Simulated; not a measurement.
# Lattice vibrations of ZnCu₂SnS₄ along high-symmetry lines

ZnCu₂SnS₄ in the tetragonal space group I4̄; a = 5.374 Å and c = 10.754 Å. Frequencies computed with PBEsol by linear response on a 4 × 4 × 4 mesh of wavevectors, at the computed lattice constants. The density of states beside it is slightly smoothed.

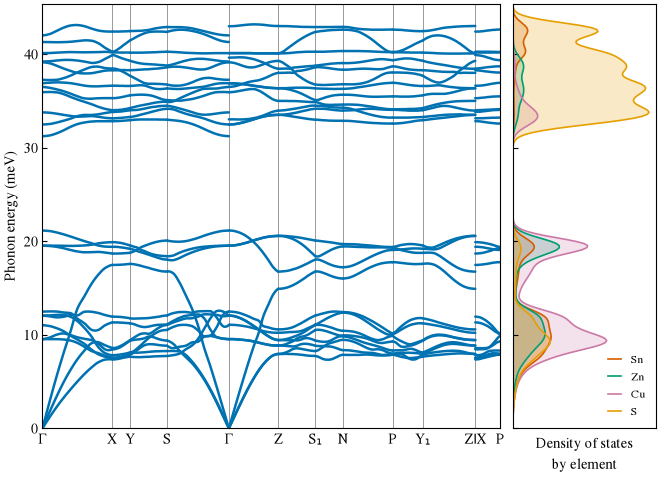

On the lines shown the spectrum ends at 43.2 meV, between Z and Γ, about 50 % of the way from Z. A gap from 21.2 to 31.2 meV parts the lower 12 branches from the upper 12. Half of the modes lie below 21.2 meV. Along Γ–Z, for example, the two lowest branches coincide: they are the transverse acoustic pair, which reaches 7.9 meV at Z. At 300 K the thermal energy kT corresponds to 25.9 meV; the harmonic heat capacity then reaches 91 % of the classical 3R per mole of atoms.

Cost of the run (DFPT phonons, PBEsol, ZnCu2SnS4, 8 atoms, k-mesh 8×8×8, cutoff 420 eV, q-mesh 4×4×4): 2.7 min of wall time on 1 × NVIDIA GB200 (shared by up to 2 runs) with 16 threads of Arm Neoverse V2, shared host.
